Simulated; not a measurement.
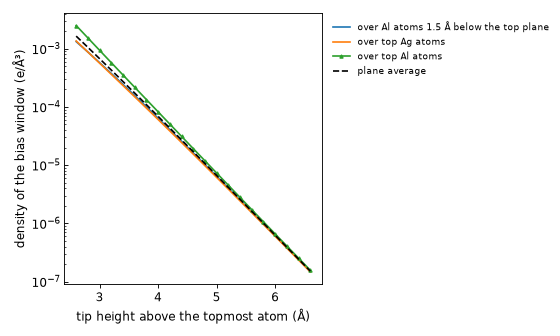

Approach curves over YAl3Ag(001) (Imm2 bulk, the cell from a database of computed structures, not from a measurement, 8 atomic planes (those closer than 0.6 Å count as one), 10 Å, AgAl-terminated) at a sample bias of −2.00 V.

The STM signal is simulated in the Tersoff–Hamann approximation. Bias windows are sharp sums over the levels of the k mesh.

The calculation used DFT PBEsol, scalar-relativistic, plane waves, PAW. Cutoff 420 eV, 14 × 14 k-points, Gaussian smearing 0.1 eV, dipole correction. The slab is a cut without reconstruction beyond its cell, at the source's lattice constants, with its lower half held fixed and the rest relaxed. No spin polarisation. The run warns that the functional's potential is rough in the thin density of the vacuum, where the tip is; weak contrasts and barriers may feel it. On this mesh the free atoms still feel up to 0.10 eV/Å.

Q: How fast does the current decay, and what apparent barrier height does that imply?

A: Near 4 Å the plane average falls as exp(−2.31 z/Å), a factor of 10 per ångström, which gives an apparent barrier of 5.1 eV (0.952 eV Å² times the slope squared). The vacuum level lies 4.38 eV above zero bias. The apparent barrier is above 4.38 eV. At 4 Å the 0.25 eV of states nearest the highest filled state carry 18 % of the density, so deeper states, or ones away from the zone centre, set the barrier.

Of two timed runs behind this (inputs of 10 atoms), the shorter took 3.3 min of wall time and the longer 6.7 min, on one thread of Arm Neoverse N1. For example: PBEsol relaxation, 3.3 min. Launch command: `dft run input.yaml --threads 1 --pin off --max-ram 2211MiB --backend cpu --events-out ev --progress --plain --runs-dir out`. The hosts were shared, and the program was a development build.
